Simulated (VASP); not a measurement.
# ZrO2: structure and properties in VASP, part 2 of 4

Wanted: the relaxed cell of ZrO2 and its properties. The start is a cell from a database of measured crystal structures.

VASP 6.6.1; optB86b-vdW; plane waves and PAW (Zr_sv, O).

So far, gap on the k-mesh (eV): step 2 (relaxing cell and atoms (optB86b-vdW)) 3.43.

## 3. Second relaxation

The basis stayed that of the start cell while the cell moved. A rerun from the cell reached resets it; the error of the finite cutoff stays.

The input, INCAR:

```
SYSTEM = ZrO2
PREC = Accurate
ENCUT = 520
EDIFF = 1E-06
NELM = 100
ISMEAR = 0
SIGMA = 0.05
LREAL = .FALSE.
ALGO = Normal
GGA = MK
AGGAC = 0
LUSE_VDW = .TRUE.
PARAM1 = 0.1234
PARAM2 = 1
LASPH = .TRUE.
NBANDS = 18
LORBIT = 11
LWAVE = .FALSE.
LCHARG = .FALSE.
KPAR = 2
IBRION = 2
NSW = 60
ISIF = 3
EDIFFG = -0.01
```

The input, POSCAR:

```
ZrO2
1.0
    0.0000000000      2.5472743156      2.5472743156
    2.5472743156      0.0000000000      2.5472743156
    2.5472743156      2.5472743156      0.0000000000
Zr O
1 2
Direct
    0.0000000000      0.0000000000      0.0000000000
    0.2500000000      0.2500000000      0.2500000000
    0.7500000000      0.7500000000      0.7500000000
```

The input, KPOINTS:

```
Automatic mesh
0
Gamma
7 7 7
0 0 0
```

PAW data sets: Zr_sv and O (PBE family, release 64).

Command:

```sh
> mpirun -np 2 vasp_std
```

Output:

```text
[banner, memory and clock lines left out]
running    2 mpi-ranks, on    1 nodes
 distrk:  each k-point on    1 cores,    2 groups
 distr:  one band on    1 cores,    1 groups

 POSCAR found type information on POSCAR ZrO
 POSCAR found :  2 types and       3 ions
 [... a notice as in an earlier step ...]

 [... a notice as in an earlier step ...]

 LDA part: xc-table for (Slater+PW92), standard interpolation
 POSCAR, INCAR and KPOINTS ok, starting setup
 FFT: planning ... GRIDC
 FFT: planning ... GRID_SOFT
 FFT: planning ... GRID
 WAVECAR not read
 entering main loop
       N       E                     dE             d eps       ncg     rms          rms(c)
DAV:   1     0.187940148805E+03    0.18794E+03   -0.14459E+04   720   0.137E+03
DAV:   2    -0.210647932103E+02   -0.20900E+03   -0.20525E+03   892   0.353E+02
DAV:   3    -0.294354439140E+02   -0.83707E+01   -0.83446E+01  1000   0.692E+01
DAV:   4    -0.296484568833E+02   -0.21301E+00   -0.21282E+00   984   0.845E+00
DAV:   5    -0.296516829987E+02   -0.32261E-02   -0.32260E-02   894   0.987E-01    0.241E+01
DAV:   6    -0.233666994604E+02    0.62850E+01   -0.25856E+01   748   0.415E+01    0.857E+00
DAV:   7    -0.233178312431E+02    0.48868E-01   -0.13465E+00   952   0.837E+00    0.664E+00
DAV:   8    -0.232827751398E+02    0.35056E-01   -0.22452E-01   722   0.457E+00    0.760E-01
DAV:   9    -0.232800378076E+02    0.27373E-02   -0.24195E-02   906   0.112E+00    0.414E-01
DAV:  10    -0.232811557483E+02   -0.11179E-02   -0.50358E-03   748   0.723E-01    0.217E-01
DAV:  11    -0.232811203281E+02    0.35420E-04   -0.14600E-03   728   0.361E-01    0.156E-01
DAV:  12    -0.232810525969E+02    0.67731E-04   -0.22804E-04   770   0.137E-01    0.883E-03
DAV:  13    -0.232810533437E+02   -0.74677E-06   -0.64826E-06   884   0.225E-02
   1 F= -.23281053E+02 E0= -.23281053E+02  d E =-.232811E+02
 curvature:   0.00 expect dE= 0.000E+00 dE for cont linesearch  0.000E+00
 trial: gam= 0.00000 g(F)=  0.320E-47 g(S)=  0.985E-05 ort = 0.000E+00 (trialstep = 0.100E+01)
 search vector abs. value=  0.985E-05
 reached required accuracy - stopping structural energy minimisation
```

Run time: 22 s. Hardware: 2 MPI ranks of Intel Xeon 6975P-C (Granite Rapids), shared host; peak memory 0.62 GiB; 43 s of CPU time.

From OUTCAR (step 3):

```text
  LATTYP: Found a face centered cubic cell.
 ALAT       =     5.0945486312

The static configuration has the point symmetry O_h .

 Found     20 irreducible k-points:

   ENCUT  =  520.0 eV  38.22 Ry    6.18 a.u.   6.70  6.70  6.70*2*pi/ulx,y,z

   NELECT =      24.0000    total number of electrons

 E-fermi :   7.1966

 k-point     1 :       0.0000    0.0000    0.0000
  band No.  band energies     occupation
    ...
      8       1.8707      2.00000
      9       1.8707      2.00000
     10       6.5369      2.00000
     11       6.5369      2.00000
     12       6.5369      2.00000
     13      10.4169      0.00000
     14      10.4169      0.00000
     15      13.6059      0.00000
     16      16.4155      0.00000
     17      16.4155      0.00000
    ...

 k-point     2 :       0.1429    0.0000    0.0000
  band No.  band energies     occupation
    ...
      8       2.0629      2.00000
      9       2.4041      2.00000
     10       6.0757      2.00000
     11       6.1899      2.00000
     12       6.1899      2.00000
     13      10.7673      0.00000
     14      10.7673      0.00000
     15      14.1485      0.00000
     16      15.8173      0.00000
     17      16.1296      0.00000
    ...

Total vdW correction in eV:      3.8508001

  Total       -0.0142882     -0.0142882     -0.0142882     -0.0000000     -0.0000000      0.0000000
  in kB       -0.6925169     -0.6925169     -0.6925169     -0.0000000     -0.0000000      0.0000000
  external PRESSURE =      -0.6925169 kB  Pullay stress =       0.0000000 kB

  energy-cutoff  :      520.00
  volume of cell :       33.06
      direct lattice vectors                 reciprocal lattice vectors
     0.000000000  2.547274316  2.547274316    -0.196288243  0.196288243  0.196288243
     2.547274316  0.000000000  2.547274316     0.196288243 -0.196288243  0.196288243
     2.547274316  2.547274316  0.000000000     0.196288243  0.196288243 -0.196288243

 POSITION                                       TOTAL-FORCE (eV/Angst)
 -----------------------------------------------------------------------------------
      0.00000      0.00000      0.00000         0.000000      0.000000      0.000000
      1.27364      1.27364      1.27364        -0.000000     -0.000000     -0.000000
      3.82091      3.82091      3.82091         0.000000      0.000000     -0.000000
 -----------------------------------------------------------------------------------
    total drift:                                0.000000      0.000000      0.000000

  FREE ENERGIE OF THE ION-ELECTRON SYSTEM (eV)
  ---------------------------------------------------
  free  energy   TOTEN  =       -23.2810533437 eV

  energy  without entropy=      -23.2810533436  energy(sigma->0) =      -23.28105334

Total vdW correction in eV:      3.8507625

 total charge
# of ion       s       p       d       tot
------------------------------------------
    1        2.167   6.049   1.301   9.517
    2        1.559   3.535   0.000   5.093
    3        1.559   3.535   0.000   5.093
--------------------------------------------------
tot          5.284  13.119   1.301  19.703

[... 5 parts as in an earlier step ...]

[... 6 further parts left out ...]
```

CONTCAR:

```
ZrO2
   1.00000000000000
     0.0000000000000000    2.5472743156000002    2.5472743156000002
     2.5472743156000002    0.0000000000000000    2.5472743156000002
     2.5472743156000002    2.5472743156000002    0.0000000000000000
  Zr              O
     1     2
Direct
     0.0000000000000000    0.0000000000000000    0.0000000000000000
     0.2500000000000000    0.2500000000000000    0.2500000000000000
     0.7500000000000000    0.7500000000000000    0.7500000000000000
```

Little changed from the start: no atom moved by 0.005 Å and no cell edge by 0.1 %.

This step gave:

```
pressure                        : -0.06925 GPa
SCF cycles over all ionic steps : 13
gap on the k-mesh               : 3.432 eV
least direct gap on the k-mesh  : 3.88 eV
```

It ends with forces that vanish by symmetry and a pressure of -0.07 GPa. The volume moved by under 0.01 %: the run met its threshold at the first step.

## 4. Single point with fields (optB86b-vdW)

The relaxed cell gets a fresh self-consistent run, on a basis set for its own volume, to fix the density and to check the remaining stress.

Edit INCAR of step 3 so:

```diff
@@ -18,7 +18,5 @@
 LWAVE = .FALSE.
-LCHARG = .FALSE.
-KPAR = 2
-IBRION = 2
-NSW = 60
-ISIF = 3
-EDIFFG = -0.01
+LCHARG = .TRUE.
+ISIF = 2
+LELF = .TRUE.
+LVHAR = .TRUE.
```

POSCAR is that of step 3.

KPOINTS is that of step 3.

Command:

```sh
> mpirun -np 2 vasp_std
```

Output:

```text
[banner, memory and clock lines left out]
running    2 mpi-ranks, on    1 nodes
 distrk:  each k-point on    2 cores,    1 groups
 distr:  one band on    1 cores,    2 groups

 POSCAR found type information on POSCAR ZrO
 POSCAR found :  2 types and       3 ions
 [... a notice as in an earlier step ...]

 [... a notice as in an earlier step ...]

 LDA part: xc-table for (Slater+PW92), standard interpolation
 POSCAR, INCAR and KPOINTS ok, starting setup
 FFT: planning ... GRIDC
 FFT: planning ... GRID_SOFT
 FFT: planning ... GRID
 WAVECAR not read
 entering main loop
       N       E                     dE             d eps       ncg     rms          rms(c)
DAV:   1     0.187940148804E+03    0.18794E+03   -0.14459E+04   720   0.137E+03
[... 2 cycles as in an earlier step ...]
DAV:   4    -0.296484568832E+02   -0.21301E+00   -0.21282E+00   984   0.845E+00
[... 4 cycles as in an earlier step ...]
DAV:   9    -0.232800378077E+02    0.27373E-02   -0.24195E-02   906   0.112E+00    0.414E-01
[... 1 cycle as in an earlier step ...]
DAV:  11    -0.232811203282E+02    0.35420E-04   -0.14600E-03   728   0.361E-01    0.156E-01
DAV:  12    -0.232810525970E+02    0.67731E-04   -0.22804E-04   770   0.137E-01    0.883E-03
DAV:  13    -0.232810533435E+02   -0.74652E-06   -0.64826E-06   884   0.225E-02
   1 F= -.23281053E+02 E0= -.23281053E+02  d E =-.172285E-10
```

Run time: 20 s. Hardware: 2 MPI ranks; peak memory 0.49 GiB.

From OUTCAR (step 4):

```text
The static configuration has the point symmetry O_h .

 Found     20 irreducible k-points:

   NELECT =      24.0000    total number of electrons

 E-fermi :   7.1966

Total vdW correction in eV:      3.8508001

  Total       -0.0142882     -0.0142882     -0.0142882     -0.0000000     -0.0000000     -0.0000000
  in kB       -0.6925173     -0.6925173     -0.6925173     -0.0000000     -0.0000000     -0.0000000
  external PRESSURE =      -0.6925173 kB  Pullay stress =       0.0000000 kB

 POSITION                                       TOTAL-FORCE (eV/Angst)
 -----------------------------------------------------------------------------------
      0.00000      0.00000      0.00000         0.000000      0.000000      0.000000
      1.27364      1.27364      1.27364        -0.000000     -0.000000     -0.000000
      3.82091      3.82091      3.82091         0.000000      0.000000      0.000000
 -----------------------------------------------------------------------------------
    total drift:                                0.000000      0.000000      0.000000

  FREE ENERGIE OF THE ION-ELECTRON SYSTEM (eV)
  ---------------------------------------------------
  free  energy   TOTEN  =       -23.2810533435 eV

  energy  without entropy=      -23.2810533435  energy(sigma->0) =      -23.28105334

Total vdW correction in eV:      3.8507625

[... 16 parts as in an earlier step ...]
```

This step gave:

```yaml
electronic_steps: 13
```

Valence electrons inside each PAW sphere by angular momentum. Sphere charges, by row:

| atom | s (e) | p (e) | d (e) | tot (e) |
| --- | --- | --- | --- | --- |
| Zr1 | 2.167 | 6.049 | 1.301 | 9.517 |
| O2 | 1.559 | 3.535 | 0 | 5.093 |
| O3 | 1.559 | 3.535 | 0 | 5.093 |

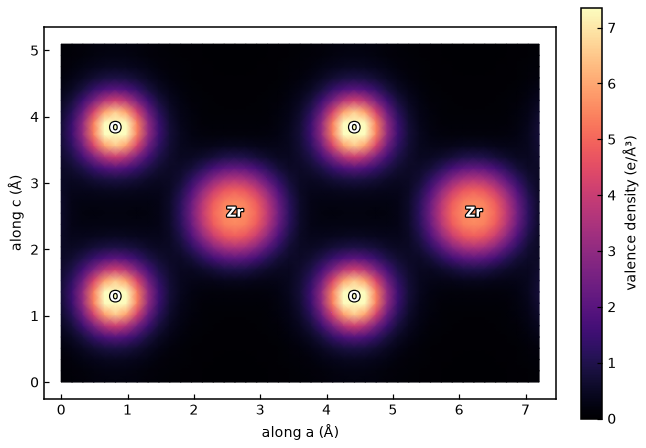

Valence density in the ac plane of a cell with a along [110], b along [-110] and c along [001] of the cube at fractional y = 0.000, with atoms of Zr and O within 0.2 Å of it. It is the smooth field of the valence electrons, not physical close to the nuclei. The map starts off the cell's origin, so that atoms lie inside it.

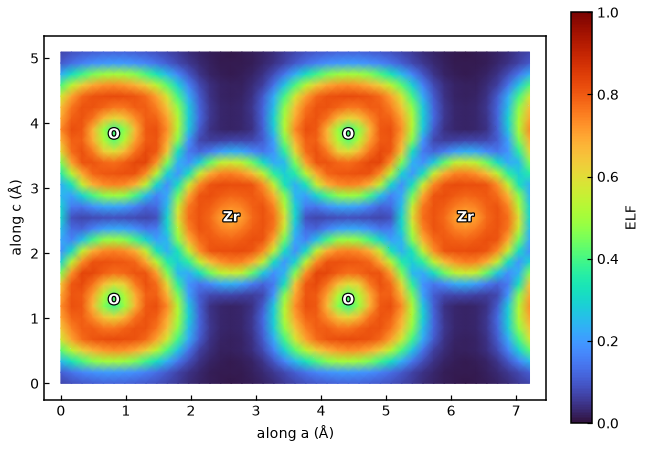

ELF in the ac plane of a cell with a along [110], b along [-110] and c along [001] of the cube at fractional y = 0.000, with atoms of Zr and O within 0.2 Å of it. It is the smooth field of the valence electrons, not physical close to the nuclei. The map starts off the cell's origin, so that atoms lie inside it.

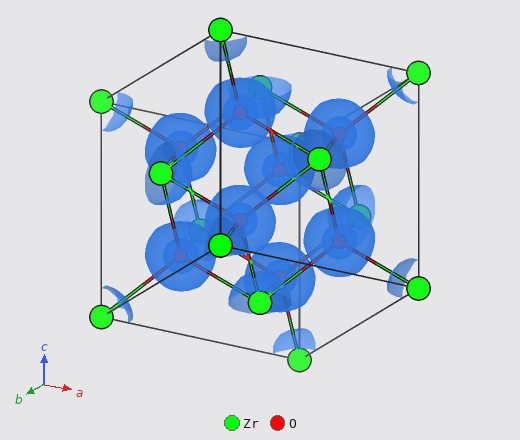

Surface of ELF = 0.75.

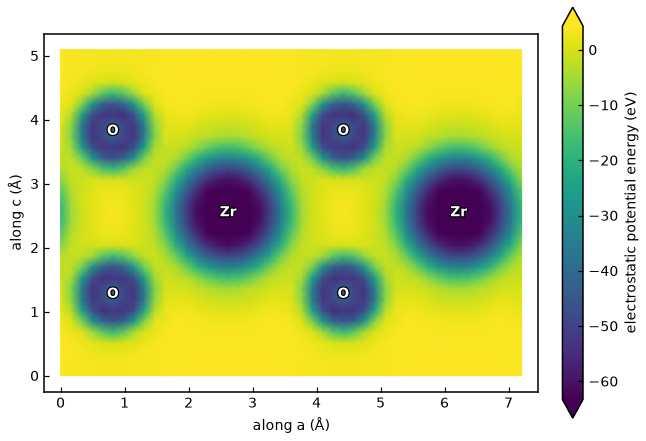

Electrostatic potential energy in the ac plane of a cell with a along [110], b along [-110] and c along [001] of the cube at fractional y = 0.000, with atoms of Zr and O within 0.2 Å of it. With pseudopotentials it is smooth inside the atoms' cores, unlike the true potential. The map starts off the cell's origin, so that atoms lie inside it.

In this run the pressure is -0.07 GPa, small enough to go on.

## 5. Band structure (optB86b-vdW)

The mesh alone shows little of the dispersion and can miss band extrema, so KPOINTS_OPT adds a path through the symmetry points after the self-consistent cycle.

Edit INCAR of step 4 so:

```diff
@@ -15,8 +15,6 @@
 LASPH = .TRUE.
-NBANDS = 18
+NBANDS = 25
 LORBIT = 11
 LWAVE = .FALSE.
-LCHARG = .TRUE.
-ISIF = 2
-LELF = .TRUE.
-LVHAR = .TRUE.
+LCHARG = .FALSE.
+KPAR = 2
```

POSCAR is that of step 4.

KPOINTS is that of step 4.

The input, KPOINTS_OPT:

```
Line mode
16
Line-mode
Reciprocal
  0.00000000   0.00000000   0.00000000 GAMMA
  0.50000000   0.00000000   0.50000000 X

  0.50000000   0.00000000   0.50000000 X
  0.50000000   0.25000000   0.75000000 W

  0.50000000   0.25000000   0.75000000 W
  0.37500000   0.37500000   0.75000000 K

  0.37500000   0.37500000   0.75000000 K
  0.00000000   0.00000000   0.00000000 GAMMA

  0.00000000   0.00000000   0.00000000 GAMMA
  0.50000000   0.50000000   0.50000000 L

  0.50000000   0.50000000   0.50000000 L
  0.62500000   0.25000000   0.62500000 U

  0.62500000   0.25000000   0.62500000 U
  0.50000000   0.25000000   0.75000000 W

  0.50000000   0.25000000   0.75000000 W
  0.50000000   0.50000000   0.50000000 L

  0.50000000   0.50000000   0.50000000 L
  0.37500000   0.37500000   0.75000000 K

  0.62500000   0.25000000   0.62500000 U
  0.50000000   0.00000000   0.50000000 X
```

Command:

```sh
> mpirun -np 2 vasp_std
```

Output:

```text
[... set-up lines as in an earlier step ...]
 entering main loop
       N       E                     dE             d eps       ncg     rms          rms(c)
DAV:   1     0.176117555845E+03    0.17612E+03   -0.13481E+04  1000   0.981E+02
DAV:   2    -0.218064764660E+02   -0.19792E+03   -0.19100E+03  1211   0.290E+02
DAV:   3    -0.295514951013E+02   -0.77450E+01   -0.76748E+01  1465   0.514E+01
DAV:   4    -0.296490616981E+02   -0.97567E-01   -0.97502E-01  1156   0.521E+00
DAV:   5    -0.296517005774E+02   -0.26389E-02   -0.26388E-02  1291   0.656E-01    0.241E+01
DAV:   6    -0.234120586672E+02    0.62396E+01   -0.16768E+01  1104   0.299E+01    0.847E+00
DAV:   7    -0.233238666226E+02    0.88192E-01   -0.76482E-01  1190   0.583E+00    0.681E+00
DAV:   8    -0.233113291196E+02    0.12538E-01   -0.36840E-01  1084   0.488E+00    0.392E+00
DAV:   9    -0.232810983248E+02    0.30231E-01   -0.49178E-02  1061   0.183E+00    0.448E-01
DAV:  10    -0.232812377114E+02   -0.13939E-03   -0.69418E-03  1267   0.652E-01    0.362E-01
DAV:  11    -0.232810340541E+02    0.20366E-03   -0.70360E-04  1104   0.222E-01    0.447E-02
DAV:  12    -0.232810542862E+02   -0.20232E-04   -0.54493E-05  1149   0.501E-02    0.489E-02
DAV:  13    -0.232810530991E+02    0.11871E-05   -0.98924E-06  1273   0.230E-02    0.525E-03
DAV:  14    -0.232810536538E+02   -0.55470E-06   -0.16812E-06  1081   0.115E-02
   1 F= -.23281054E+02 E0= -.23281054E+02  d E =-.127651E-11
 Start KPOINTS_OPT (optional k-point list driver)
k-point batch [1-20\160]
       N       E                     dE             ncg
DAV:   1     0.423767232167E+03   -0.10383E+05     1000
DAV:   2    -0.348239402314E+04   -0.39062E+04     1206
DAV:   3    -0.363496520179E+04   -0.15257E+03     1431
DAV:   4    -0.363714774260E+04   -0.21825E+01     1149
DAV:   5    -0.363718743787E+04   -0.39695E-01     1324
DAV:   6    -0.363718842007E+04   -0.98221E-03     1197
DAV:   7    -0.363718844781E+04   -0.27733E-04     1261
DAV:   8    -0.363718844876E+04   -0.95192E-06      942
[...]
k-point batch [141-160\160]
       N       E                     dE             ncg
DAV:   1     0.370647240239E+03   -0.19055E+05     1000
DAV:   2    -0.345689378316E+04   -0.38275E+04     1195
DAV:   3    -0.360283696923E+04   -0.14594E+03     1325
DAV:   4    -0.360489929944E+04   -0.20623E+01     1047
DAV:   5    -0.360494268099E+04   -0.43382E-01     1228
DAV:   6    -0.360494379754E+04   -0.11165E-02     1159
DAV:   7    -0.360494383099E+04   -0.33445E-04     1198
DAV:   8    -0.360494383203E+04   -0.10482E-05      847
DAV:   9    -0.360494383208E+04   -0.50130E-07      654
```

Elapsed: 47 s, on 2 MPI ranks; peak memory 0.65 GiB.

OUTCAR, selected parts (step 5):

```text
   k-points           NKPTS =     20   k-points in BZ     NKDIM =     20   number of bands    NBANDS=     25

   NELECT =      24.0000    total number of electrons

 E-fermi :   7.2116

 k-point     1 :       0.0000    0.0000    0.0000
  band No.  band energies     occupation
    ...
      8       1.8708      2.00000
      9       1.8708      2.00000
     10       6.5371      2.00000
     11       6.5371      2.00000
     12       6.5371      2.00000
     13      10.4169      0.00000
     14      10.4169      0.00000
     15      13.6064      0.00000
     16      16.4156      0.00000
     17      16.4156      0.00000
    ...

Total vdW correction in eV:      3.8507850

  Total       -0.0171093     -0.0171093     -0.0171093      0.0000000      0.0000000      0.0000000
  in kB       -0.8292521     -0.8292521     -0.8292521      0.0000000      0.0000000      0.0000000
  external PRESSURE =      -0.8292521 kB  Pullay stress =       0.0000000 kB

 POSITION                                       TOTAL-FORCE (eV/Angst)
 -----------------------------------------------------------------------------------
      0.00000      0.00000      0.00000        -0.000000     -0.000000      0.000000
      1.27364      1.27364      1.27364        -0.000000     -0.000000     -0.000000
      3.82091      3.82091      3.82091         0.000000      0.000000      0.000000
 -----------------------------------------------------------------------------------
    total drift:                                0.000000      0.000000      0.000000

  FREE ENERGIE OF THE ION-ELECTRON SYSTEM (eV)
  ---------------------------------------------------
  free  energy   TOTEN  =       -23.2810536538 eV

  energy  without entropy=      -23.2810536538  energy(sigma->0) =      -23.28105365

Total vdW correction in eV:      3.8507744

[... 8 parts as in an earlier step ...]

[... 8 further parts left out ...]
```

Numbers from this step:

```yaml
electronic_steps: 14
bands: 25
fermi_energy: 7.212 eV
pressure: -0.08293 GPa
least_gap_on_mesh_and_path: 3.343 eV
least_direct_gap_on_mesh_and_path: 3.768 eV
valence_top_at_k: 0.5, 0, 0.5
least_direct_gap_at_k: 0.5, 0, 0.5
```

Electronic bands along the path, in eV, zero at the valence-band top; v1 is the highest filled band, c1 the lowest empty one:

| point | v4 | v3 | v2 | v1 | c1 | c2 | c3 | c4 |
| --- | --- | --- | --- | --- | --- | --- | --- | --- |
| Γ | -5.20 | -0.54 | -0.54 | -0.54 | 3.34 | 3.34 | 6.53 | 9.34 |
| X | -3.14 | -1.50 | -1.50 | 0.00 | 3.77 | 4.71 | 5.85 | 7.27 |
| W | -2.37 | -2.37 | -1.37 | -0.20 | 4.41 | 4.56 | 6.29 | 6.29 |
| K | -3.07 | -2.19 | -1.20 | -0.33 | 4.00 | 4.72 | 6.17 | 6.70 |
| Γ | -5.20 | -0.54 | -0.54 | -0.54 | 3.34 | 3.34 | 6.53 | 9.34 |
| L | -2.54 | -2.46 | -1.64 | -1.64 | 3.97 | 3.97 | 6.09 | 8.44 |
| U | -3.07 | -2.19 | -1.20 | -0.33 | 4.00 | 4.72 | 6.17 | 6.70 |
| W | -2.37 | -2.37 | -1.37 | -0.20 | 4.41 | 4.56 | 6.29 | 6.29 |
| L | -2.54 | -2.46 | -1.64 | -1.64 | 3.97 | 3.97 | 6.09 | 8.44 |
| K | -3.07 | -2.19 | -1.20 | -0.33 | 4.00 | 4.72 | 6.17 | 6.70 |
| jump to U | -3.07 | -2.19 | -1.20 | -0.33 | 4.00 | 4.72 | 6.17 | 6.70 |
| X | -3.14 | -1.50 | -1.50 | 0.00 | 3.77 | 4.71 | 5.85 | 7.27 |

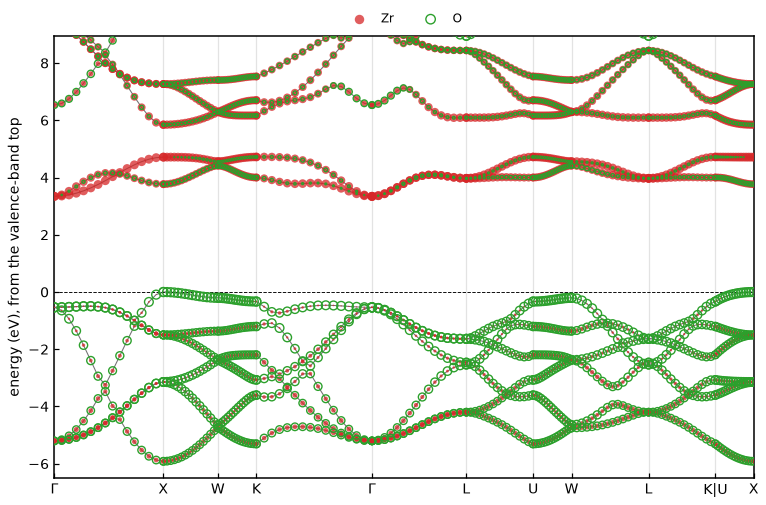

Electronic bands along the path; dots are coloured as in the legend, and their area grows with the weight.

The path lowers the gap by 0.09 eV against the mesh alone, so a band edge lies off the mesh.

On this path the gap is indirect, 3.34 eV, with the valence top at X and the conduction bottom at Γ. The least direct gap is 3.77 eV.

(Continued in part 3 of 4.)

[Lines on the potential files, build, host, timing and source positions are cut from VASP's logs without a mark.]

[Logs are printed without paths, hosts, clocks, repeated set-up lines and the standing remarks that a program may print on its own settings, such as how far it seeks lower states.]

[Hosts, paths, dates, database ids (printed as entryN), source tags and the programs' standing remarks are cut or masked in the printed files.]

[A measured line is paired with the nearest computed mode of its activity, which favours agreement.]

[In band tables of VASP the shares of atoms and orbitals are scaled to a sum of 1 inside the atoms' spheres.]
